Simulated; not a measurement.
# C_Zn in ZnS: formation energy and charge states

C on a Zn site (C_Zn) in ZnS (F4̄3m), in a supercell of 54 atoms, by r²SCAN. Formation energies are given with chemical potentials of the pure elements. For Zn that is the Zn-rich limit. Other conditions shift all charge states alike, by an amount that depends on the compounds of C too. Each straight piece belongs to one charge state, whose charge is the slope; dots mark the transition levels.

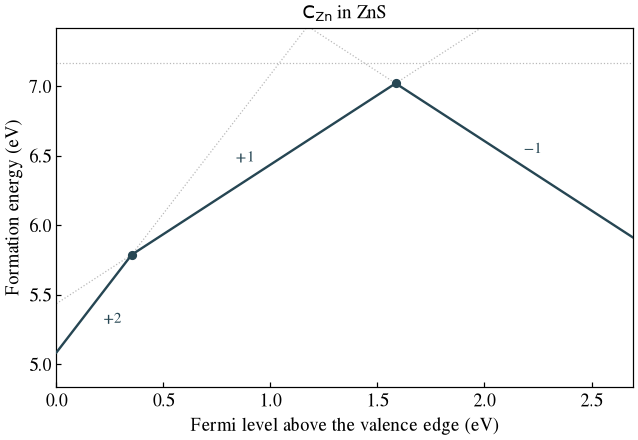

## Exercises

1. Which charge state is the lowest with the Fermi level 0.5 eV above the valence edge, and what does the defect cost there?
2. Where is the level ε(+1/−1)?
3. Does it act as a donor or an acceptor when the Fermi level is in the middle of the gap?

## Answers

1. +1, at 5.93 eV.
2. 1.58 eV above the valence edge, which is 1.11 eV below the conduction edge.
3. As a donor: it is positively charged.

Charge states from +2 to −1 were run. Charged states carry corrections for the periodic images and the potential's zero, of up to 0.56 eV. The gap is 2.70 eV in r²SCAN, as a rule still less than the measured one. The chemical potential of C is that of the pure element; where a compound with the host's elements holds it more firmly, the true limit is lower, which raises all these energies alike and leaves the levels alone.

Unless a measurement is named, the values are calculated.

Wall times in the study that this comes from, which may hold more runs than are used here, all on 4 threads of Arm Neoverse V2, shared host:

| run | level | formula | atoms | charge | k-mesh | cutoff | runs | wall time |
| --- | --- | --- | --- | --- | --- | --- | --- | --- |
| relaxation of atoms | r2SCAN, spin-polarised | Zn26CS27 | 54 | -1 | 1×1×1 | 500 eV | 1 | 26 min |
| relaxation of atoms | r2SCAN | Zn26CS27 | 54 | 0 | 1×1×1 | 500 eV | 1 | 2.5 min |
| relaxation of atoms | r2SCAN, spin-polarised | Zn26CS27 | 54 | +1 | 1×1×1 | 500 eV | 1 | 15 min |
| relaxation of atoms | r2SCAN | Zn26CS27 | 54 | +2 | 1×1×1 | 500 eV | 1 | 3 min |
| relaxation of atoms | r2SCAN, spin-polarised | Zn26CS27 | 54 | +2 | 1×1×1 | 500 eV | 1 | 23 min |
| relaxation of atoms and bands | r2SCAN | ZnS | 2 | 0 | 3×3×3 | 500 eV | 1 | 2.3 s |
| SCF and fields at the nuclei, from a saved state | r2SCAN, spin-polarised | Zn26CS27 | 54 | -1 | 2×2×2 | 500 eV | 1 | 6.3 min |
| SCF, from a saved state | r2SCAN | Zn26CS27 | 54 | 0 | 2×2×2 | 500 eV | 5 | 2.4 to 2.6 min each |
| SCF and fields at the nuclei, from a saved state | r2SCAN, spin-polarised | Zn26CS27 | 54 | +1 | 2×2×2 | 500 eV | 1 | 5.7 min |
| SCF, from a saved state | r2SCAN | Zn26CS27 | 54 | +2 | 2×2×2 | 500 eV | 1 | 2.6 min |
| SCF and fields at the nuclei, from a saved state | r2SCAN, spin-polarised | Zn26CS27 | 54 | +2 | 2×2×2 | 500 eV | 1 | 6.1 min |
| SCF and bands | r2SCAN | ZnS | 2 | 0 | 6×6×6 | 500 eV | 1 | 2.2 s |
| place-levels (post-processing) | r2SCAN | Zn26CS27 | 54 | 0 | – | – | 1 | 0.48 s |

Each time is that of one step. Some steps read the files of earlier runs, which need not all be listed here.
